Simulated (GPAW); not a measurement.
# Si K ELNES/XANES of SiOs (Pm-3m) from DFT, part 2 of 3

How does the Si K edge of SiOs (Pm-3m) move when the bonds are compressed or stretched?

GPAW 26.7.0; X-ray absorption from dipole matrix elements to empty bands, plane-wave PAW LDA.

So far. Step 2 (The field without a hole): The mesh shows no gap, so the system is treated as a metal and the core electron is put at the Fermi level (neutral cell).

### Step 4. Spectrum with XCH, Si atom 2

The holes are 5.9 Å apart. In GPAW the data set carries the hole's charge, so charge=0 means a charged cell and charge=-1 a neutral one. The excited electron is kept in the cell, where it fills the lowest empty states and screens the hole. After the field has converged, empty bands are computed with the density fixed and the dipole matrix elements are summed.

The absorber has 8 Os at 2.54 Å and 6 Si at 2.94 Å (cube and octahedron, as in bcc, site symmetry m-3m).

Contents of xas.py:

```python
import numpy as np
from ase import Atoms
from ase.parallel import parprint, paropen
from gpaw import GPAW, PW, FermiDirac, Mixer, MixerDif, setup_paths
from gpaw.test import gen
setup_paths.insert(0, '.')
gen('Si', name='fch1s', xcname='LDA', corehole=(1, 0, 1), write_xml=True)
from gpaw.mpi import world
world.barrier()

atoms = Atoms('Os8Si8',
    cell=[[5.875578, 0, 0],
     [0, 5.875578, 0],
     [0, 0, 5.875578]],
    scaled_positions=[[0, 0, 0],
     [0, 0, 0.5],
     [0, 0.5, 0],
     [0.5, 0, 0],
     [0, 0.5, 0.5],
     [0.5, 0, 0.5],
     [0.5, 0.5, 0],
     [0.5, 0.5, 0.5],
     [0.25, 0.25, 0.25],
     [0.25, 0.25, 0.75],
     [0.25, 0.75, 0.25],
     [0.75, 0.25, 0.25],
     [0.25, 0.75, 0.75],
     [0.75, 0.25, 0.75],
     [0.75, 0.75, 0.25],
     [0.75, 0.75, 0.75]],
    pbc=True)
atoms.calc = calc = GPAW(legacy_gpaw=True, mode=PW(430), xc='LDA', setups={8: 'fch1s'},
    kpts={'size': (4, 4, 4), 'gamma': True}, occupations=FermiDirac(0.1),
    charge=-1, mixer=Mixer(0.1, 5, 50), maxiter=150,
    convergence={'density': 0.0001}, txt='scf.txt')
energy = atoms.get_potential_energy() + calc.get_reference_energy()
ef = calc.get_fermi_level()
out = dict(energy=energy, fermi=ef, forces=atoms.get_forces().tolist())
parprint(f'all-electron energy {energy:.4f} eV, Fermi level {ef:.4f} eV')
ev = np.array([[calc.get_eigenvalues(k, s) for k in range(len(calc.get_ibz_k_points()))] for s in range(calc.get_number_of_spins())])
out['homo'], out['lumo'], out['counts'] = ev[ev < ef].max(), ev[ev > ef].min(), sorted(set((ev < ef).sum((0, 2)).tolist()))
out['filled'] = (ev[:, 0] < ef).sum(1).tolist()

from ase.units import Ha
from gpaw.xas import dipole_matrix_elements
nb = int(calc.get_number_of_electrons() / 2) + 163
top, nb = nb, nb + 8 + nb // 12
nscf = calc.fixed_density(kpts={'size': (5, 5, 5), 'gamma': True}, nbands=nb,
    convergence={'bands': top, 'eigenstates': 1e-5}, maxiter=60, txt='nscf.txt')
cell = atoms.cell.array
ops = [cell.T @ U.T @ np.linalg.inv(cell.T) for U in nscf.wfs.kd.symmetry.op_scc]
E = np.arange(-6, 34, 0.1)
fwhm = np.interp(E, [4, 25], [0.9, 3.5])
Y, X, zero, highest = 0, 0, 1e9, 1e9
for spin in range(nscf.get_number_of_spins()):
    wfs = nscf.wfs
    A = dipole_matrix_elements(wfs.setups[8])
    eps = np.zeros((wfs.kd.nibzkpts, nb))
    d = np.zeros((3, A.shape[1], wfs.kd.nibzkpts, nb), complex)
    for kpt in wfs.kpt_u:
        if kpt.s == spin and 8 in kpt.P_ani:
            eps[kpt.k] = kpt.eps_n * Ha
            d[:, :, kpt.k] = (kpt.weight * wfs.nspins / 2) ** 0.5 * np.inner(A, kpt.P_ani[8])
    world.sum(eps)
    world.sum(d)
    T = np.einsum('amkn,bmkn->abkn', d, d.conj()).real
    T = sum(np.einsum('ai,ijkn,bj->abkn', R, T, R) for R in ops) / len(ops)
    empty = eps > ef
    zero, highest = min(zero, eps[empty].min()), min(highest, eps[:, top - 1].min())
    lines = [(eps, T, empty)] if spin == 0 else lines + [(eps, T, empty)]
for eps, T, empty in lines:
    f = np.einsum('aakn->akn', T).reshape(3, -1)
    x = eps.ravel() - zero
    w = np.interp(x, E, fwhm) / 2.35482
    g = np.exp(-0.5 * ((E[:, None] - x) / w) ** 2) / (w * (2 * np.pi) ** 0.5)
    Y = Y + (f * empty.ravel()) @ g.T
    X = X + (f * ~empty.ravel()) @ g.T
out.update(E=E.round(2).tolist(), xas=Y.tolist(), xes=X.tolist(), zero=zero, valid=highest - zero, nk=len(eps), nb=nb)
for i in range(0, len(E), 10):
    parprint(f'{E[i]:7.2f}', *(f'{v:10.3e}' for v in Y[:, i]))
import json
with paropen('out.json', 'w') as f:
    json.dump(out, f)
```

The run is started by

```sh
OMP_NUM_THREADS=1 mpirun -n 2 gpaw python xas.py
```

Numbers of over 12 decimals in the logs are rounded to 6 here.

Log:

```text
Input parameters:
  charge: -1
  convergence: {density: 0.0001}
  kpts: {gamma: True,
         size: (4, 4, 4)}
  maxiter: 150
  mixer: {backend: pulay,
          beta: 0.1,
          method: separate,
          nmaxold: 5,
          weight: 50}
  mode: {ecut: 430.0,
         name: pw}
  occupations: {fixmagmom: False,
                name: fermi-dirac,
                width: 0.1}
  setups: {8: fch1s}

Initialize ...

[... PAW data sets ...]

Reference energy: -3810273.325591  # eV

Spin-paired calculation

[... convergence settings ...]
Symmetries present (total): 6
  [... symmetry matrices ...]

64 k-points: 4 x 4 x 4 Monkhorst-Pack grid + [1/8,1/8,1/8]
13 k-points in the irreducible part of the Brillouin zone
       k-points in crystal coordinates                weights
   0:     0.00000000    0.00000000    0.00000000          1/64
   1:     0.25000000    0.00000000   -0.25000000          6/64
   2:     0.25000000    0.00000000    0.00000000          6/64
   3:     0.25000000    0.25000000   -0.25000000          6/64
   4:     0.25000000    0.25000000    0.00000000          6/64
   5:     0.25000000    0.25000000    0.25000000          2/64
   6:     0.50000000    0.00000000    0.00000000          3/64
   7:     0.50000000    0.25000000   -0.25000000          6/64
   8:     0.50000000    0.25000000    0.00000000         12/64
   9:     0.50000000    0.25000000    0.25000000          6/64
          ...
  12:     0.50000000    0.50000000    0.50000000          1/64

Wave functions: Plane wave expansion
  Cutoff energy: 430.000 eV
  Number of coefficients (min, max): 4032, 4130
  Pulay-stress correction: 0.000000 eV/Ang^3 (de/decut=0.000000)
  Using FFTW library
  Wavefunction extrapolation:
    Improved wavefunction reuse through dual PAW basis

Occupation numbers: Fermi-Dirac:
  width: 0.1000  # eV

Eigensolver
   Davidson(niter=2)

Densities:
  Coarse grid: 30*30*30 grid
  Fine grid: 60*60*60 grid
  Total Charge: 0.000000

Density mixing:
  Method: separate
  Backend: pulay
  Linear mixing parameter: 0.1
  old densities: 5
  Width of damping distribution: 1.1
  Damping of long wavelength oscillations: 50

[... Hamiltonian set-up ...]
Number of atoms: 16
Number of atomic orbitals: 128
Number of bands in calculation: 91
Number of valence electrons: 145
Bands to converge: occupied

... initialized

Initializing position-dependent things.

Density initialized from atomic densities
Creating initial wave functions:
  91 bands from LCAO basis set

Positions:
   0 Os     0.000000    0.000000    0.000000    ( 0.0000,  0.0000,  0.0000)
   1 Os     0.000000    0.000000    2.937789    ( 0.0000,  0.0000,  0.0000)
   2 Os     0.000000    2.937789    0.000000    ( 0.0000,  0.0000,  0.0000)
   3 Os     2.937789    0.000000    0.000000    ( 0.0000,  0.0000,  0.0000)
   4 Os     0.000000    2.937789    2.937789    ( 0.0000,  0.0000,  0.0000)
   5 Os     2.937789    0.000000    2.937789    ( 0.0000,  0.0000,  0.0000)
   6 Os     2.937789    2.937789    0.000000    ( 0.0000,  0.0000,  0.0000)
[...]
13 Si     4.406683    1.468894    4.406683    ( 0.0000,  0.0000,  0.0000)
  14 Si     4.406683    4.406683    1.468894    ( 0.0000,  0.0000,  0.0000)
  15 Si     4.406683    4.406683    4.406683    ( 0.0000,  0.0000,  0.0000)

Unit cell:
           periodic     x           y           z      points  spacing
  1. axis:    yes    5.875578    0.000000    0.000000    30     0.1959
  2. axis:    yes    0.000000    5.875578    0.000000    30     0.1959
  3. axis:    yes    0.000000    0.000000    5.875578    30     0.1959

  Lengths:   5.875578   5.875578   5.875578
  Angles:   90.000000  90.000000  90.000000

Effective grid spacing dv^(1/3) = 0.1959

iter:   1  -167.289592
iter:   2  -165.540967   -0.57  -1.23
iter:   3  -164.351620   -1.01  -1.30
iter:   4  -164.312120   -2.01  -1.44
iter:   5  -164.653315   -1.49  -1.48
iter:   6  -164.449546   -1.57  -1.92
iter:   7  -164.525175   -1.69  -2.14
iter:   8  -164.316820   -2.63  -2.00
iter:   9  -164.338812   -1.91  -2.28
iter:  10  -164.290847c  -3.01  -2.39
iter:  11  -164.290343c  -3.67  -3.01
iter:  12  -164.290270c  -4.72  -3.20
iter:  13  -164.290128c  -5.09  -3.41
iter:  14  -164.290063c  -5.23  -3.67
iter:  15  -164.290067c  -5.76  -3.88
iter:  16  -164.290066c  -6.38  -3.99
iter:  17  -164.290053c  -6.61  -4.12c
iter:  18  -164.290053c  -7.30  -4.29c
iter:  19  -164.290053c  -7.66c -4.38c

Converged after 19 iterations.

Dipole moment: (0.011380, 0.011380, 0.011380) |e|*Ang

Energy contributions relative to reference atoms: (reference = -3810273.325591)

Kinetic:       +120.815700
Potential:      -97.216618
External:        +0.000000
XC:            -185.100115
Entropy (-ST):   -0.092374
Local:           -2.742833
SIC:             +0.000000
--------------------------
Free energy:   -164.336240
Extrapolated:  -164.290053

Showing only first 2 kpts
 Kpt  Band  Eigenvalues  Occupancy
  0    70     15.49753    0.00001
  0    71     15.49753    0.00001
  0    72     15.49753    0.00001
  0    73     15.62390    0.00000

  1    70     13.41344    1.99965
  1    71     13.43905    1.99955
  1    72     15.03794    0.00101
[...]
Fermi level: 14.27858

No gap
No difference between direct/indirect transitions

Forces in eV/Ang:
  0 Os    0.06018    0.06018    0.06018
  1 Os    0.06018    0.06018   -0.06019
  2 Os    0.06018   -0.06019    0.06018
  3 Os   -0.06019    0.06018    0.06018
  4 Os    0.06019   -0.06018   -0.06018
  5 Os   -0.06018    0.06019   -0.06018
  6 Os   -0.06018   -0.06018    0.06019
[...]
13 Si    0.00000    0.00000    0.00000
 14 Si    0.00000    0.00000    0.00000
 15 Si    0.00000    0.00000    0.00000
Scalar-relativistic atomic LDA calculation for Si (Silicon, Z=14)
Core hole in 1s state (1s occupation: 1.0)
450 radial gridpoints.
|------------------------------------------------|
|------------------------------------------------|
[... the atom generator's iteration count ...]

Energy contributions:
-------------------------
Kinetic:     +220.780583
XC:           -16.024777
Potential:   -425.439960
-------------------------
Total:       -220.684154

state      eigenvalue         ekin         rmax
-----------------------------------------------
1s^1.0 :   -70.908741    95.421565        0.072
2s^2.0 :    -6.456485    14.802915        0.434
2p^6.0 :    -4.992185    14.606350        0.356
3s^2.0 :    -0.832237     2.282916        1.576
3p^2.0 :    -0.531202     1.774628        1.742
-----------------------------------------------
(units: Bohr and Hartree)

Generating PAW setup
Kinetic energy of the core from tauc = 213.098295270902
Cutoffs:
rc(s)=2.000
rc(p)=2.000
rc(d)=2.000
rc(vbar)=1.800
rc(comp)=2.000
rc(nct)=2.000

Kinetic energy of the core states: 212.665494
Charge: 1.0
Core electrons: 9.0
Valence electrons: 4.0
Pseudo-core charge: 0.076274
Shape function alpha=2.500
Pseudo-electron charge 4.459138
state    eigenvalue         norm
--------------------------------
3s(2) :    -0.832237     1.189334
*s    :     0.167763
3p(2) :    -0.531202     1.002098
*p    :     0.468798
*d    :     0.000000
--------------------------------

Diagonalizing with gridspacing h=0.050

state   all-electron     PAW
-------------------------------
3s:      -0.832237    -0.832487
3p:      -0.531202    -0.531501
*d:                   -0.147046
*f:                   -0.019078
-------------------------------
all-electron energy -3810437.6156 eV, Fermi level 14.2786 eV
[...]
31.00  4.492e-06  4.492e-06  4.492e-06
  32.00  4.361e-06  4.361e-06  4.361e-06
  33.00  4.345e-06  4.345e-06  4.345e-06
```

Run time: 6.3 min. Hardware: 2 MPI ranks of Arm Neoverse V2, shared host; peak memory 0.61 GiB.

The Si K spectrum, Si atom 2, excited-electron core hole (neutral cell) (energy from the lowest empty level; intensity scaled to a mean of 1 over the first 20 eV):

```csv
E (eV),intensity
-2.0,0.00
-0.5,0.08
1.0,1.63
2.5,1.47
4.0,1.91
5.5,1.82
7.0,1.13
8.5,0.68
10.0,1.02
11.5,0.92
13.0,0.86
14.5,0.74
16.0,0.62
17.5,0.49
19.0,0.31
20.5,0.26
22.0,0.48
23.5,0.84
25.0,1.05
26.5,1.02
28.0,0.92
29.5,0.86
31.0,0.78
```

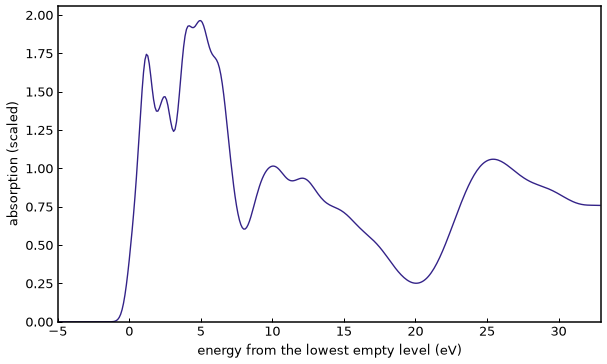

The Si K edge, Si atom 2, excited-electron core hole (neutral cell): main maxima at 1.2, 2.5 and 5.0 eV.

Main maxima below 24 eV (height): 1.2 eV (1.74), 2.5 eV (1.47), 5.0 eV (1.96) and 10.1 eV (1.02). A K edge sees empty p states on the absorber.

The total-energy difference is 1844.36 eV. One term is added: -14.86 eV, since the hole is spin-paired here and a spin-polarised one costs that much less in the free atom (computed apart). The photon energy is then 1829.50 eV. The tabulated edge of the element is 1839 eV. The functional leaves an error in such absolute values: in the free atom LDA prices this hole 7.8 eV below PBE (computed apart), and PBE is itself good to a few eV.

### Step 5. Reference energy of the supercell

The cell and mesh change for the next run, so it gets a reference energy of its own.

The cell differs from the one that the last finished run ended in (a 5.876 → 5.694 Å, b 5.876 → 5.694 Å, c 5.876 → 5.694 Å).

Contents of scf.py:

```python
import numpy as np
from ase import Atoms
from ase.parallel import parprint, paropen
from gpaw import GPAW, PW, FermiDirac, Mixer, MixerDif, setup_paths
from gpaw.test import gen
setup_paths.insert(0, '.')
gen('Si', name='nch1s', xcname='LDA', corehole=(1, 0, 0), write_xml=True)
from gpaw.mpi import world
world.barrier()

atoms = Atoms('Os8Si8',
    cell=[[5.69374125, 0, 0],
     [0, 5.69374125, 0],
     [0, 0, 5.69374125]],
    scaled_positions=[[0, 0, 0],
     [0, 0, 0.5],
     [0, 0.5, 0],
     [0.5, 0, 0],
     [0, 0.5, 0.5],
     [0.5, 0, 0.5],
     [0.5, 0.5, 0],
     [0.5, 0.5, 0.5],
     [0.25, 0.25, 0.25],
     [0.25, 0.25, 0.75],
     [0.25, 0.75, 0.25],
     [0.75, 0.25, 0.25],
     [0.25, 0.75, 0.75],
     [0.75, 0.25, 0.75],
     [0.75, 0.75, 0.25],
     [0.75, 0.75, 0.75]],
    pbc=True)
atoms.calc = calc = GPAW(legacy_gpaw=True, mode=PW(430), xc='LDA', setups={8: 'nch1s'},
    kpts={'size': (5, 5, 5), 'gamma': True}, occupations=FermiDirac(0.1),
    charge=0, mixer=Mixer(0.1, 5, 50), maxiter=150,
    convergence={'density': 0.0001}, txt='scf.txt')
energy = atoms.get_potential_energy() + calc.get_reference_energy()
ef = calc.get_fermi_level()
out = dict(energy=energy, fermi=ef, forces=atoms.get_forces().tolist())
parprint(f'all-electron energy {energy:.4f} eV, Fermi level {ef:.4f} eV')
ev = np.array([[calc.get_eigenvalues(k, s) for k in range(len(calc.get_ibz_k_points()))] for s in range(calc.get_number_of_spins())])
out['homo'], out['lumo'], out['counts'] = ev[ev < ef].max(), ev[ev > ef].min(), sorted(set((ev < ef).sum((0, 2)).tolist()))
out['filled'] = (ev[:, 0] < ef).sum(1).tolist()
import json
with paropen('out.json', 'w') as f:
    json.dump(out, f)
```

The run is started by

```sh
OMP_NUM_THREADS=1 mpirun -n 2 gpaw python scf.py
```

Log:

```text
Input parameters:
  convergence: {density: 0.0001}
  kpts: {gamma: True,
         size: (5, 5, 5)}
  maxiter: 150
  mixer: {backend: pulay,
          beta: 0.1,
          method: separate,
          nmaxold: 5,
          weight: 50}
  mode: {ecut: 430.0,
         name: pw}
  occupations: {fixmagmom: False,
                name: fermi-dirac,
                width: 0.1}
  setups: {8: nch1s}

Initialize ...

[...]
3s(2) :    -0.399754     1.114161
*s    :     0.600246
3p(2) :    -0.152955     1.005401
*p    :     0.847045
*d    :     0.000000
--------------------------------

Diagonalizing with gridspacing h=0.050

state   all-electron     PAW
-------------------------------
3s:      -0.399754    -0.399911
3p:      -0.152955    -0.153089
*d:                    0.032715
*f:                    0.069217
-------------------------------
all-electron energy -3812280.8711 eV, Fermi level 15.8020 eV
[key lines of the parts left out:]
Converged after 21 iterations.
Dipole moment: (-0.000000, -0.000000, -0.000000) |e|*Ang
Free energy:   -153.986888
Fermi level: 15.80204
```

The job ended after 2 min (2 MPI ranks; peak memory 0.34 GiB).

Reference energy: -3812280.871 eV with the cores included.

### Step 6. Spectrum with XCH, Si atom 2

Shorter bonds are expected to push antibonding states and scattering resonances up, and longer ones down; the cell is scaled to test that.

Changed against the first core-hole run: volume scale from 1 to 0.91; the field's mesh follows (4×4×4 to 5×5×5).

xas.py, as its differences from that of step 4:

```diff
@@ -11,5 +11,5 @@
 atoms = Atoms('Os8Si8',
-    cell=[[5.875578, 0, 0],
-     [0, 5.875578, 0],
-     [0, 0, 5.875578]],
+    cell=[[5.69374125, 0, 0],
+     [0, 5.69374125, 0],
+     [0, 0, 5.69374125]],
     scaled_positions=[[0, 0, 0],
@@ -32,3 +32,3 @@
 atoms.calc = calc = GPAW(legacy_gpaw=True, mode=PW(430), xc='LDA', setups={8: 'fch1s'},
-    kpts={'size': (4, 4, 4), 'gamma': True}, occupations=FermiDirac(0.1),
+    kpts={'size': (5, 5, 5), 'gamma': True}, occupations=FermiDirac(0.1),
     charge=-1, mixer=Mixer(0.1, 5, 50), maxiter=150,
@@ -45,5 +45,5 @@
 from gpaw.xas import dipole_matrix_elements
-nb = int(calc.get_number_of_electrons() / 2) + 163
+nb = int(calc.get_number_of_electrons() / 2) + 153
 top, nb = nb, nb + 8 + nb // 12
-nscf = calc.fixed_density(kpts={'size': (5, 5, 5), 'gamma': True}, nbands=nb,
+nscf = calc.fixed_density(kpts={'size': (6, 6, 6), 'gamma': True}, nbands=nb,
     convergence={'bands': top, 'eigenstates': 1e-5}, maxiter=60, txt='nscf.txt')
```

The run is started by

```sh
OMP_NUM_THREADS=1 mpirun -n 2 gpaw python xas.py
```

Log:

```text
Input parameters:
  charge: -1
  convergence: {density: 0.0001}
  kpts: {gamma: True,
         size: (5, 5, 5)}
  maxiter: 150
  mixer: {backend: pulay,
          beta: 0.1,
          method: separate,
          nmaxold: 5,
          weight: 50}
  mode: {ecut: 430.0,
         name: pw}
  occupations: {fixmagmom: False,
                name: fermi-dirac,
                width: 0.1}
  setups: {8: fch1s}

Initialize ...

[...]
*p    :     0.468798
*d    :     0.000000
--------------------------------

Diagonalizing with gridspacing h=0.050

state   all-electron     PAW
-------------------------------
3s:      -0.832237    -0.832487
3p:      -0.531202    -0.531501
*d:                   -0.147046
*f:                   -0.019078
-------------------------------
all-electron energy -3810436.3928 eV, Fermi level 16.3403 eV
[...]
32.00  4.973e-06  4.973e-06  4.973e-06
  33.00  4.725e-06  4.725e-06  4.725e-06
[key lines of the parts left out:]
Converged after 20 iterations.
Dipole moment: (0.010863, 0.010863, 0.010863) |e|*Ang
Free energy:   -163.111573
Fermi level: 16.34027
```

The job ended after 8.5 min (2 MPI ranks; peak memory 0.73 GiB; 17 min of CPU time).

```csv
E (eV),first run,this run
-2.0,0.00,0.00
-1.0,0.00,0.00
0.0,0.40,0.37
1.0,1.63,1.64
2.0,1.37,1.32
3.0,1.26,1.29
4.0,1.91,1.53
5.0,1.96,1.81
6.0,1.72,1.60
7.0,1.13,1.37
8.0,0.60,0.81
9.0,0.85,0.76
10.0,1.02,1.00
11.0,0.94,0.97
12.0,0.94,0.92
13.0,0.86,0.91
14.0,0.76,0.81
15.0,0.71,0.69
16.0,0.62,0.64
17.0,0.54,0.60
18.0,0.43,0.50
19.0,0.31,0.39
20.0,0.25,0.29
21.0,0.31,0.23
22.0,0.48,0.27
23.0,0.73,0.42
24.0,0.94,0.66
25.0,1.05,0.91
26.0,1.05,1.06
27.0,0.98,1.06
28.0,0.92,0.97
29.0,0.88,0.89
30.0,0.83,0.88
31.0,0.78,0.89
32.0,0.76,0.86
```

This run also has another mesh (6×6×6 against 5×5×5), so the 14 % r.m.s. difference can't be laid on the changed setting alone. The highest intensity below 16 eV goes from 5.0 eV (1.96) to 4.7 eV (1.85).

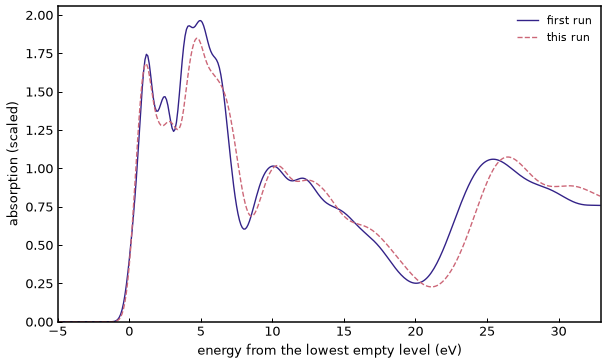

The effect of the change (volume scale from 1 to 0.91).

The photon energy of the zero moves by +0.12 eV.

### Step 7. Supercell without a hole, the energy reference

The cell and mesh change for the next run, so it gets a reference energy of its own.

The cell differs from the one that the last finished run ended in (a 5.694 → 5.934 Å, b 5.694 → 5.934 Å, c 5.694 → 5.934 Å).

scf.py, as its differences from that of step 5:

```diff
@@ -11,5 +11,5 @@
 atoms = Atoms('Os8Si8',
-    cell=[[5.69374125, 0, 0],
-     [0, 5.69374125, 0],
-     [0, 0, 5.69374125]],
+    cell=[[5.93375582, 0, 0],
+     [0, 5.93375582, 0],
+     [0, 0, 5.93375582]],
     scaled_positions=[[0, 0, 0],
@@ -32,3 +32,3 @@
 atoms.calc = calc = GPAW(legacy_gpaw=True, mode=PW(430), xc='LDA', setups={8: 'nch1s'},
-    kpts={'size': (5, 5, 5), 'gamma': True}, occupations=FermiDirac(0.1),
+    kpts={'size': (4, 4, 4), 'gamma': True}, occupations=FermiDirac(0.1),
     charge=0, mixer=Mixer(0.1, 5, 50), maxiter=150,
```

The run is started by

```sh
OMP_NUM_THREADS=1 mpirun -n 2 gpaw python scf.py
```

Log:

```text
Input parameters:
  convergence: {density: 0.0001}
  kpts: {gamma: True,
         size: (4, 4, 4)}
  maxiter: 150
  mixer: {backend: pulay,
          beta: 0.1,
          method: separate,
          nmaxold: 5,
          weight: 50}
  mode: {ecut: 430.0,
         name: pw}
  occupations: {fixmagmom: False,
                name: fermi-dirac,
                width: 0.1}
  setups: {8: nch1s}

Initialize ...

[...]
3s(2) :    -0.399754     1.114161
*s    :     0.600246
3p(2) :    -0.152955     1.005401
*p    :     0.847045
*d    :     0.000000
--------------------------------

Diagonalizing with gridspacing h=0.050

state   all-electron     PAW
-------------------------------
3s:      -0.399754    -0.399911
3p:      -0.152955    -0.153089
*d:                    0.032715
*f:                    0.069217
-------------------------------
all-electron energy -3812281.5642 eV, Fermi level 13.5811 eV
[key lines of the parts left out:]
Converged after 25 iterations.
Dipole moment: (-0.000046, -0.000046, -0.000046) |e|*Ang
Free energy:   -154.697762
Fermi level: 13.58108
```

It took 1.9 min on 2 MPI ranks; peak memory 0.33 GiB; 3.7 min of CPU time.

Reference energy: -3812281.564 eV with the cores included.

[end of part 2 of 3]

[Banner, clock and machine lines of the logs are left out without a mark of their own.]

[Logs are printed without paths, hosts, clocks, repeated set-up lines and the standing remarks that a program may print on its own settings, such as how far it seeks lower states.]

[Hosts, paths, dates, database ids (printed as entryN), source tags and the programs' standing remarks are cut or masked in the printed files.]

[Lists of maxima count a maximum above −3 eV only where it reaches 4 % of the highest in the window and stands out from its surroundings by 2 % of it (1.5 % where it reaches 55 %); shoulders and weaker maxima are passed over, and of the rest the first, up to two pre-edge ones and the few strongest are named.]
